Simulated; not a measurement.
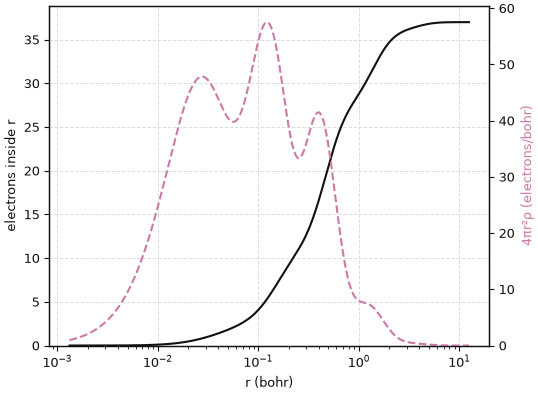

The strontium ion Sr⁺ in the configuration [Kr] 5s1. Computed with the in-house radial solver: Dirac Kohn-Sham, PBE, spin-unpolarised, spherical densities, point nucleus.

```
Z 38
configuration [Kr] 5s1
relativity Dirac
functional pbe,pbe
spin unpolarised
j_filling energy
nucleus point
c 137.035999084
```

The plot shows the number of electrons inside radius r (solid) and the radial density 4πr²ρ (dashed).

Question: Describe it and give its main numbers.

Answer: The count levels off at 37 electrons. Half of them lie within 0.446 bohr, 90 % within 1.66 bohr and 99 % within 4.22 bohr. The radial density has minima at 0.0565 and 0.252 bohr, where the count stands at 2.1 and 11.0; these part the shells that the density resolves.

The run behind this needed 0.15 s of wall time on one thread (processor not recorded).
